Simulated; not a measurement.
## Fe3Co: geometry relaxation (part 1 of 2)

The run: geometry relaxation of Fe3Co (4 atoms in the cell). Method and program: DFT PBEsol, scalar-relativistic, plane waves, PAW, PAW set soft_1, spin-polarised.

The structure derives from a Materials Project entry. Figures and captions count atoms from 1; the log counts them from 0 in places.

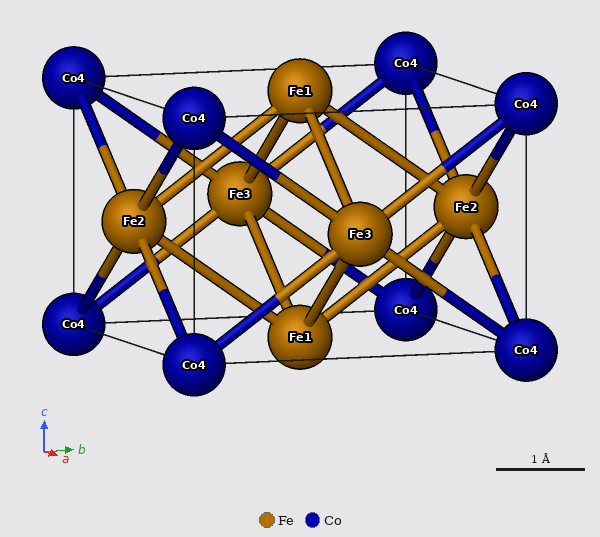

Figure 1. The starting structure (ball-and-stick view of the cell of the calculation, seen slightly off an axis; atoms are numbered from 1 in the order of the input). Near neighbours in the crystal (not all of them lie inside the picture): Fe has 8 Fe at 2.46 Å; Fe has 4 Co at 2.46 Å and 4 Fe at 2.46 Å; Co has 8 Fe at 2.46 Å.

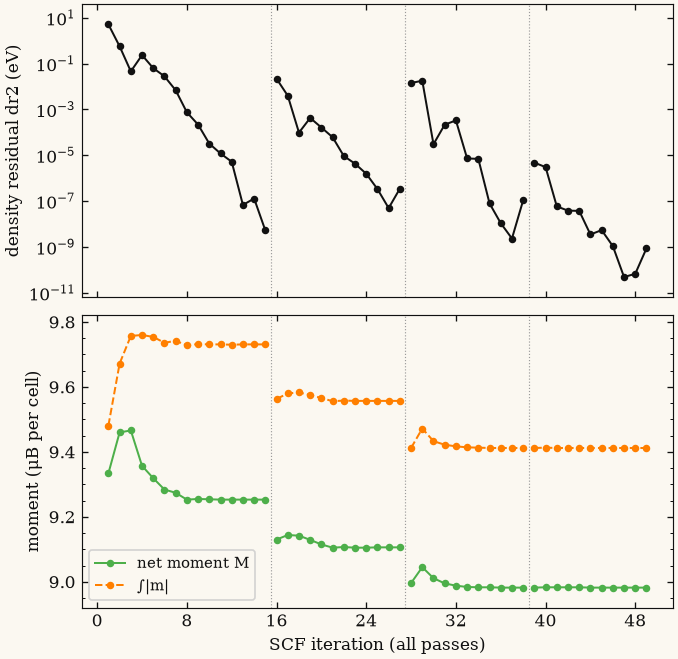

Figure 2. Convergence of the self-consistent field: density residual dr2 and magnetic moment against the SCF iteration. The dotted lines part the SCF passes of the relaxation: geometry steps, rejected trials and re-solves on a re-selected basis. The passes take 15, 12, 11 and 11 iterations. The net moment goes from 9.3 to 9.0 μB per cell.

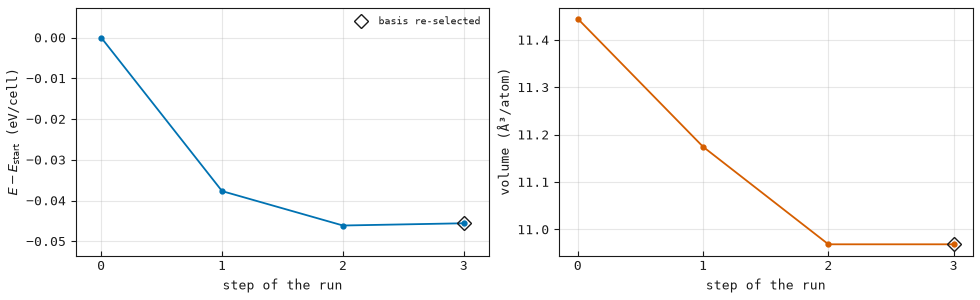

Figure 3. Progress of the relaxation, step by step (the first geometry is step 0 here and step 1 in the log).

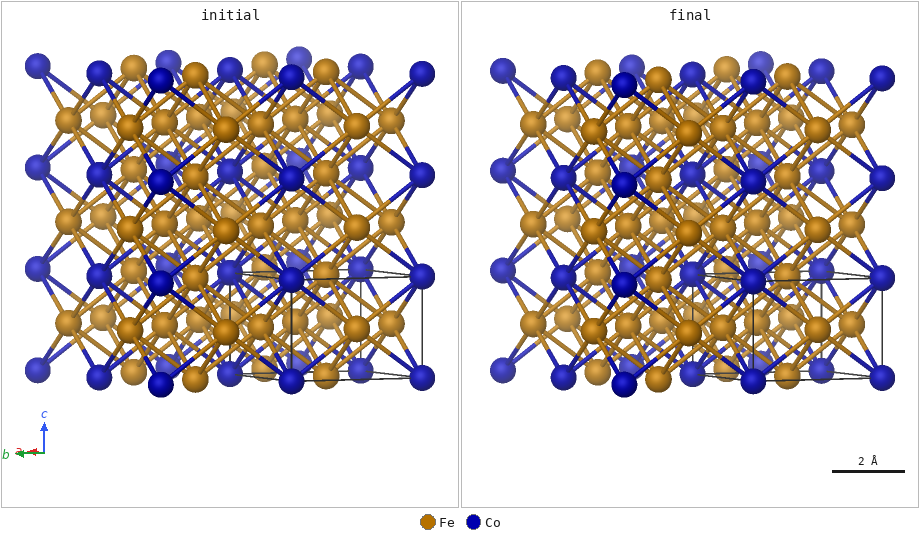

Figure 4. Before (left) and after (right) the relaxation, at one scale (ball-and-stick view of the cell of the calculation, repeated 2 × 2 × 3, seen at an oblique angle). The atoms keep their places relative to the cell (all moves are under 0.005 Å). The drawn cell changes as follows: a = b 4.024 → 3.969 Å (−1.4 %), c 2.828 → 2.785 Å (−1.5 %); the volume changes by −4.2 %. Among the contacts that change: Fe2–Co4 2.459 → 2.424 Å, Fe1–Fe2 2.459 → 2.424 Å. The space group stays P4/mmm (No. 123). Over 2 geometry steps the energy falls by 46.1 meV per cell of the calculation. All forces vanish by symmetry, so only the cell relaxes. The pressure goes from −7.61 to 0.24 GPa. A last SCF at the same geometry on a re-selected plane-wave basis shifts the energy by +0.6 meV per cell of the calculation. (Atoms are counted from 1 in the order of the input.)

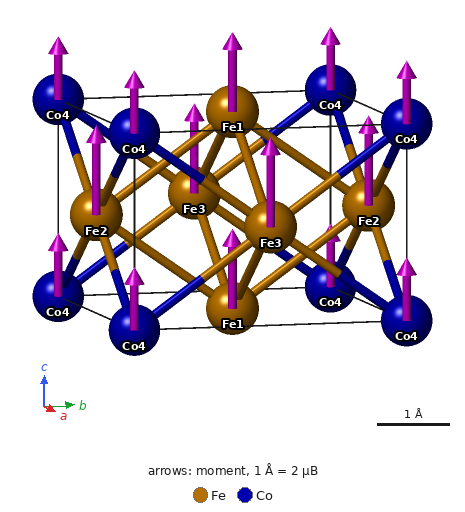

Figure 5. Magnetic moments of the sites as pink arrows (ball-and-stick view of the cell of the calculation, seen slightly off an axis; atoms are numbered from 1 in the order of the input); small moments hardly show. The run is collinear, so the axis drawn is arbitrary. Site moments: Fe2, Fe3 (2.54 μB); Fe1 (2.26 μB); Co4 (1.79 μB). They are counted near the atoms and needn't add up to the moment of the cell.

The input that produced these results follows, with the program's output.

Input:
```yaml
crystal:
  lattice:
    - [4.023579445, 0.0, 0.0]
    - [0.0, 4.023579445, 0.0]
    - [0.0, 0.0, 2.82770517]
  atoms:
    - { symbol: Fe, position: [0.5, 0.5, 0.0], spin: 2.49 }
    - { symbol: Fe, position: [0.5, 0.0, 0.5], spin: 2.83 }
    - { symbol: Fe, position: [0.0, 0.5, 0.5], spin: 2.83 }
    - { symbol: Co, position: [0.0, 0.0, 0.0], spin: 1.99 }
basis:
  ecutwfc: 520.0
kpoints:
  mp_grid: { grid: [6, 6, 8] }
hamiltonian:
  xc: pbesol
  pseudopotentials: { kind: paw, paw: { folder: soft_1 } }
scf:
  occupations: { method: gaussian, width: 0.1 }
output:
  forces: true
  stress: true
  eigenvalues: true
  populations: true
magnetization:
  spin_polarized: true
relax:
  adjacent_minimum: "off"
  f_tol: 0.05
  max_steps: 80
  cell: { stress_tol: 0.5 }
```

Command:
```bash
dft run input.yaml --threads 4 --pin off --max-ram 8192MiB --backend cpu --events-out ev --progress --plain --runs-dir out
```

Log:
```
Warning: [file] the record states the generating functional pbe (its physics header spells it `PBE`), which answers neither for hamiltonian.xc's functional nor for the pbesol family's — results may be inconsistent (PPs are generated against a specific XC)
Warning: [file] the record states the generating functional pbe (its physics header spells it `PBE`), which answers neither for hamiltonian.xc's functional nor for the pbesol family's — results may be inconsistent (PPs are generated against a specific XC)
Engine: dft, x86_64-unknown-linux-gnu
Pseudopotentials: kind: paw
Pseudopotential: Fe, paw, valence charge 16, recommended cutoff 420 eV (normal), [file]
Pseudopotential: Co, paw, valence charge 17, recommended cutoff 420 eV (normal), [file]
Functional definition: PBEsol
  exchange = pbesol_x
  correlation = pbesol_c
Crystal: 4 atoms, lattice volume = 45.778 Å³
Basis set: ecut = 520 eV, 1243 PW (Γ), exchange–correlation on 60×60×48 points (8 copies of the dense FFT grid, shifted against one another)
Bands: 46, of which v1, the nominal top of the filled ones, is band 33 counted from 1 (32 counted from 0)
Symmetry: 16 space group operations
Space group: P4/mmm (ITA 123), of the structure as read, at distance tolerance 3.6e-5 Å
Magnetic group: BNS 123.339 (UNI 999), of the structure as read, at distance tolerance 3.6e-5 Å
k-points: 50 of 288
Non-local potential: Fe, projectors of the file, l = 0: 3, l = 1: 2, l = 2: 3, l = 3: 1
Non-local potential: Co, projectors of the file, l = 0: 3, l = 1: 2, l = 2: 3, l = 3: 1
PAW form: soft (Blöchl's): semilocal exchange-correlation on the pseudo side does not see the compensation charge
PAW frozen core: Fe, regenerated for the run's functional, and the local potential with it (the file was generated under x = pbe(κ = 0.804, μ = 0.2195149727645171), c = pbe(β = 0.06672455060314922))
PAW frozen core: Co, regenerated for the run's functional, and the local potential with it (the file was generated under x = pbe(κ = 0.804, μ = 0.2195149727645171), c = pbe(β = 0.06672455060314922))
PAW one-centre angular grid: Fe, 590 points (default); XC on 64 Gauss nodes
PAW one-centre angular grid: Co, 590 points (default); XC on 64 Gauss nodes
Initial density: superposition of atomic densities (chi_scale 0.1, normalization cell)
Starting moments: Σ|m| = 10.14 μB on 4 of 4 sites
Initial wavefunctions: pseudopotential atomic-orbital guess
Functional: x = pbesol(κ = 0.804, μ = 0.12345679012345678), c = pbesol(β = 0.046)
SCF iter   1: F=—  HF=-18439.489567 eV  |F-HF|=—  |Δ(HF+E_count)|=         —  Δρ=8.28e-2 (↑4.95e-2 ↓8.28e-2)  dr2=5.13e0  dr2_m=2.84e-1  M=9.334 μB ∫|m|=9.481 μB  β_m=0.30  ethr=3.10e-3  ⟨swp⟩=5.4  Hψ=14687  notcnv=0  defer=96
Mixer restart at iter 1: flushing history
preconditioner: auto → Kerker (q_TF=auto, 2.892 Å⁻¹)  [metal: Δε(μ)=0.023 eV  Ē_g=8.590 eV  σ=0.100 eV  W_gap=0.13  n_scr=18 (ndim 8)  ℏωp=31.5 eV  f_vac=0.000  D(μ)=2.69/eV (n_scr^D=30)]
spin=Collinear: Kerker preconditioning applied to the charge; magnetization (m = ρ↑ − ρ↓) channel mixes plain (no charge-response kernel on spin).
SCF iter   2: F=—  HF=-18437.557764 eV  |F-HF|=—  |Δ(HF+E_count)|=    1.93e0  Δρ=4.14e-2 (↑1.64e-2 ↓4.14e-2)  dr2=5.68e-1  dr2_m=2.45e-1  M=9.460 μB ∫|m|=9.672 μB  β_m=0.37  ethr=3.10e-3  ⟨swp⟩=2.8  Hψ=8214  notcnv=0  defer=450
SCF iter   3: F=—  HF=-18438.425531 eV  |F-HF|=—  |Δ(HF+E_count)|=   8.68e-1  Δρ=1.93e-2 (↑1.93e-2 ↓1.75e-2)  dr2=4.58e-2  dr2_m=1.13e-1  M=9.466 μB ∫|m|=9.757 μB  β_m=0.61  ethr=8.74e-4  ⟨swp⟩=2.1  Hψ=5812  notcnv=0  defer=450
SCF iter   4: F=—  HF=-18439.447235 eV  |F-HF|=—  |Δ(HF+E_count)|=         —  Δρ=1.68e-2 (↑1.54e-2 ↓1.68e-2)  dr2=2.35e-1  dr2_m=1.98e-2  M=9.357 μB ∫|m|=9.760 μB  β_m=0.61  ethr=7.05e-5  ⟨swp⟩=2.6  Hψ=8776  notcnv=0  defer=451
Mixer restart at iter 4: flushing history
SCF iter   5: F=—  HF=-18439.590164 eV  |F-HF|=—  |Δ(HF+E_count)|=   1.43e-1  Δρ=8.59e-3 (↑8.59e-3 ↓6.71e-3)  dr2=6.34e-2  dr2_m=2.11e-3  M=9.319 μB ∫|m|=9.754 μB  β_m=0.55  ethr=7.05e-5  ⟨swp⟩=2.8  Hψ=9764  notcnv=0  defer=455
SCF iter   6: F=—  HF=-18439.585929 eV  |F-HF|=—  |Δ(HF+E_count)|=   4.24e-3  Δρ=5.57e-3 (↑4.22e-3 ↓5.57e-3)  dr2=2.79e-2  dr2_m=1.42e-3  M=9.284 μB ∫|m|=9.736 μB  β_m=0.65  ethr=7.05e-5  ⟨swp⟩=2.3  Hψ=9142  notcnv=0  defer=465
SCF iter   7: F=—  HF=-18439.594739 eV  |F-HF|=—  |Δ(HF+E_count)|=   8.81e-3  Δρ=3.05e-3 (↑3.05e-3 ↓1.83e-3)  dr2=6.89e-3  dr2_m=6.18e-4  M=9.274 μB ∫|m|=9.742 μB  β_m=0.61  ethr=4.30e-5  ⟨swp⟩=2.0  Hψ=6016  notcnv=0  defer=465
SCF iter   8: F=—  HF=-18439.596866 eV  |F-HF|=—  |Δ(HF+E_count)|=   2.13e-3  Δρ=1.14e-3 (↑1.05e-3 ↓1.14e-3)  dr2=7.51e-4  dr2_m=1.31e-4  M=9.253 μB ∫|m|=9.728 μB  β_m=0.66  ethr=1.06e-5  ⟨swp⟩=2.2  Hψ=7510  notcnv=0  defer=465
SCF iter   9: F=—  HF=-18439.596721 eV  |F-HF|=—  |Δ(HF+E_count)|=   1.45e-4  Δρ=5.54e-4 (↑3.59e-4 ↓5.54e-4)  dr2=2.18e-4  dr2_m=3.46e-5  M=9.255 μB ∫|m|=9.732 μB  β_m=0.81  ethr=1.16e-6  ⟨swp⟩=2.0  Hψ=6355  notcnv=0  defer=465
SCF iter  10: F=—  HF=-18439.596714 eV  |F-HF|=—  |Δ(HF+E_count)|=   6.71e-6  Δρ=1.57e-4 (↑1.41e-4 ↓1.57e-4)  dr2=3.23e-5  dr2_m=7.08e-7  M=9.254 μB ∫|m|=9.731 μB  β_m=0.69  ethr=3.35e-7  ⟨swp⟩=2.1  Hψ=5516  notcnv=0  defer=465
SCF iter  11: F=—  HF=-18439.596710 eV  |F-HF|=—  |Δ(HF+E_count)|=   4.34e-6  Δρ=1.32e-4 (↑6.87e-5 ↓1.32e-4)  dr2=1.20e-5  dr2_m=1.06e-6  M=9.253 μB ∫|m|=9.731 μB  β_m=0.70  ethr=4.97e-8  ⟨swp⟩=2.1  Hψ=6276  notcnv=0  defer=465
SCF iter  12: F=—  HF=-18439.596710 eV  |F-HF|=—  |Δ(HF+E_count)|=   3.72e-7  Δρ=8.70e-5 (↑3.77e-5 ↓8.70e-5)  dr2=5.22e-6  dr2_m=4.21e-7  M=9.253 μB ∫|m|=9.730 μB  β_m=0.85  ethr=1.84e-8  ⟨swp⟩=1.4  Hψ=4970  notcnv=0  defer=465
SCF iter  13: F=—  HF=-18439.596710 eV  |F-HF|=—  |Δ(HF+E_count)|=   2.40e-8  Δρ=6.52e-6 (↑6.49e-6 ↓6.52e-6)  dr2=6.82e-8  dr2_m=8.33e-10  M=9.253 μB ∫|m|=9.731 μB  β_m=0.87  ethr=8.03e-9  ⟨swp⟩=1.6  Hψ=5332  notcnv=0  defer=465
SCF iter  14: F=—  HF=-18439.596710 eV  |F-HF|=—  |Δ(HF+E_count)|=   5.94e-9  Δρ=1.46e-5 (↑3.85e-6 ↓1.46e-5)  dr2=1.30e-7  dr2_m=1.34e-8  M=9.253 μB ∫|m|=9.731 μB  β_m=0.93  ethr=1.05e-10  ⟨swp⟩=2.0  Hψ=6062  notcnv=0  defer=465
SCF iter  15: F=-18439.596710 eV  HF=-18439.596710 eV  |F-HF|=4.73e-9  |Δ(HF+E_count)|=   6.03e-9  Δρ=2.31e-6 (↑8.99e-7 ↓2.31e-6)  dr2=5.26e-9  dr2_m=2.67e-10  M=9.253 μB ∫|m|=9.731 μB  ethr=1.05e-10  ⟨swp⟩=7.4  Hψ=18390  notcnv=0
SCF 1 converged in 15 iterations: F = -18439.596710 eV  dr2 = 5.26e-9
  greatest PAW one-centre occupation: 1.001 electrons in one spin orbital (limit 2), on the Co atom at site 3 (counted from 0), in its partial waves of l = 1
relax step   1: F+E_penalty+E_count = -18439.59671022 eV  Δ(F+E_penalty+E_count) = +0.000e0 eV  max|allowed force component| = 6.015e-29 eV/Å  Δτ_max = 0.0000 Å  P = -7.612 GPa  Ω = 45.778 Å³  (15 SCF iters, dr2 threshold 1.00e-7 eV, accepted)
Crystal: 4 atoms, lattice volume = 44.698 Å³
Basis set: ecut = 520 eV, 1211 PW (Γ), exchange–correlation on 60×60×48 points (8 copies of the dense FFT grid, shifted against one another)
Initial density: handed on by an earlier stage of this run
Starting moments: Σ|m| = 10.14 μB on 4 of 4 sites; this step starts from the density that it was given
Initial wavefunctions: those handed on with the density
iter 1 solved again at ethr=3.37e-5 eV; its pass at ethr=3.10e-3 eV (dr2=2.19e-2 eV) is discarded
SCF iter   1: F=—  HF=-18439.638766 eV  |F-HF|=—  |Δ(HF+E_count)|=         —  Δρ=9.00e-3 (↑9.00e-3 ↓2.99e-3)  dr2=2.19e-2  dr2_m=1.15e-2  M=9.130 μB ∫|m|=9.563 μB  β_m=0.30  ethr=3.37e-5  ⟨swp⟩=1.8  Hψ=19738  notcnv=0
preconditioner: auto → Kerker (q_TF=auto, 2.904 Å⁻¹)  [metal: Δε(μ)=0.005 eV  Ē_g=8.954 eV  σ=0.100 eV  W_gap=0.03  n_scr=18 (ndim 8)  ℏωp=31.9 eV  f_vac=0.000  D(μ)=2.94/eV (n_scr^D=30)]
spin=Collinear: Kerker preconditioning applied to the charge; magnetization (m = ρ↑ − ρ↓) channel mixes plain (no charge-response kernel on spin).
SCF iter   2: F=—  HF=-18439.629658 eV  |F-HF|=—  |Δ(HF+E_count)|=   9.11e-3  Δρ=4.33e-3 (↑4.33e-3 ↓2.10e-3)  dr2=3.97e-3  dr2_m=3.65e-3  M=9.144 μB ∫|m|=9.580 μB  β_m=0.43  ethr=3.37e-5  ⟨swp⟩=2.1  Hψ=6695  notcnv=0
SCF iter   3: F=—  HF=-18439.629927 eV  |F-HF|=—  |Δ(HF+E_count)|=   2.69e-4  Δρ=1.22e-3 (↑1.03e-3 ↓1.22e-3)  dr2=9.75e-5  dr2_m=4.55e-4  M=9.142 μB ∫|m|=9.583 μB  β_m=0.58  ethr=6.10e-6  ⟨swp⟩=1.6  Hψ=4806  notcnv=0
SCF iter   4: F=—  HF=-18439.632973 eV  |F-HF|=—  |Δ(HF+E_count)|=   3.05e-3  Δρ=9.00e-4 (↑3.45e-4 ↓9.00e-4)  dr2=4.26e-4  dr2_m=5.02e-5  M=9.129 μB ∫|m|=9.575 μB  β_m=0.79  ethr=1.50e-7  ⟨swp⟩=2.0  Hψ=7215  notcnv=0
SCF iter   5: F=—  HF=-18439.634218 eV  |F-HF|=—  |Δ(HF+E_count)|=   1.24e-3  Δρ=4.47e-4 (↑3.14e-4 ↓4.47e-4)  dr2=1.63e-4  dr2_m=2.38e-5  M=9.115 μB ∫|m|=9.566 μB  β_m=0.90  ethr=1.50e-7  ⟨swp⟩=2.0  Hψ=7889  notcnv=0
SCF iter   6: F=—  HF=-18439.634426 eV  |F-HF|=—  |Δ(HF+E_count)|=   2.09e-4  Δρ=4.68e-4 (↑4.68e-4 ↓1.58e-4)  dr2=6.14e-5  dr2_m=1.90e-5  M=9.105 μB ∫|m|=9.556 μB  β_m=0.83  ethr=1.50e-7  ⟨swp⟩=2.0  Hψ=7790  notcnv=0
SCF iter   7: F=—  HF=-18439.634398 eV  |F-HF|=—  |Δ(HF+E_count)|=   2.82e-5  Δρ=1.32e-4 (↑1.32e-4 ↓1.15e-4)  dr2=9.32e-6  dr2_m=2.73e-6  M=9.107 μB ∫|m|=9.558 μB  β_m=0.91  ethr=9.44e-8  ⟨swp⟩=2.2  Hψ=6954  notcnv=0
SCF iter   8: F=—  HF=-18439.634400 eV  |F-HF|=—  |Δ(HF+E_count)|=   1.38e-6  Δρ=8.13e-5 (↑8.13e-5 ↓4.61e-5)  dr2=4.29e-6  dr2_m=3.69e-7  M=9.105 μB ∫|m|=9.557 μB  β_m=0.72  ethr=1.43e-8  ⟨swp⟩=2.0  Hψ=7436  notcnv=0
SCF iter   9: F=—  HF=-18439.634398 eV  |F-HF|=—  |Δ(HF+E_count)|=   1.31e-6  Δρ=3.41e-5 (↑2.19e-5 ↓3.41e-5)  dr2=1.57e-6  dr2_m=3.28e-8  M=9.105 μB ∫|m|=9.557 μB  β_m=0.86  ethr=6.61e-9  ⟨swp⟩=2.0  Hψ=6078  notcnv=0
SCF iter  10: F=—  HF=-18439.634399 eV  |F-HF|=—  |Δ(HF+E_count)|=   9.77e-7  Δρ=2.14e-5 (↑1.10e-5 ↓2.14e-5)  dr2=3.37e-7  dr2_m=4.61e-8  M=9.106 μB ∫|m|=9.557 μB  β_m=0.93  ethr=2.42e-9  ⟨swp⟩=2.0  Hψ=7573  notcnv=0
SCF iter  11: F=—  HF=-18439.634399 eV  |F-HF|=—  |Δ(HF+E_count)|=   8.55e-8  Δρ=1.27e-5 (↑1.27e-5 ↓8.17e-6)  dr2=4.97e-8  dr2_m=2.12e-8  M=9.106 μB ∫|m|=9.557 μB  β_m=0.92  ethr=5.18e-10  ⟨swp⟩=2.0  Hψ=7869  notcnv=0
SCF iter  12: F=-18439.634399 eV  HF=-18439.634400 eV  |F-HF|=3.28e-7  |Δ(HF+E_count)|=   1.97e-7  Δρ=2.03e-5 (↑8.14e-6 ↓2.03e-5)  dr2=3.50e-7  dr2_m=1.83e-8  M=9.106 μB ∫|m|=9.557 μB  ethr=7.65e-11  ⟨swp⟩=1.9  Hψ=14349  notcnv=0
SCF 2 converged in 12 iterations: F = -18439.634399 eV  dr2 = 3.50e-7
relax step   2: F+E_penalty+E_count = -18439.63439923 eV  Δ(F+E_penalty+E_count) = -3.769e-2 eV  max|allowed force component| = 1.830e-28 eV/Å  Δτ_max = 0.0000 Å  P = -3.370 GPa  Ω = 44.698 Å³  energy of the carried Pulay correction = +3.525e-4 eV  (12 SCF iters, dr2 threshold 4.00e-7 eV, accepted)
Crystal: 4 atoms, lattice volume = 43.875 Å³
Basis set: ecut = 520 eV, 1187 PW (Γ), exchange–correlation on 60×60×48 points (8 copies of the dense FFT grid, shifted against one another)
iter 1 solved again at ethr=2.16e-5 eV; its pass at ethr=3.10e-3 eV (dr2=1.40e-2 eV) is discarded
```

Time and hardware: a run of the PBEsol cell relaxation behind this (4 atoms in its input) needed 15 s on 4 threads of Intel Xeon 6975P-C (Granite Rapids), with a peak memory of 0.6 GiB. The host was shared, and the program was a development build.
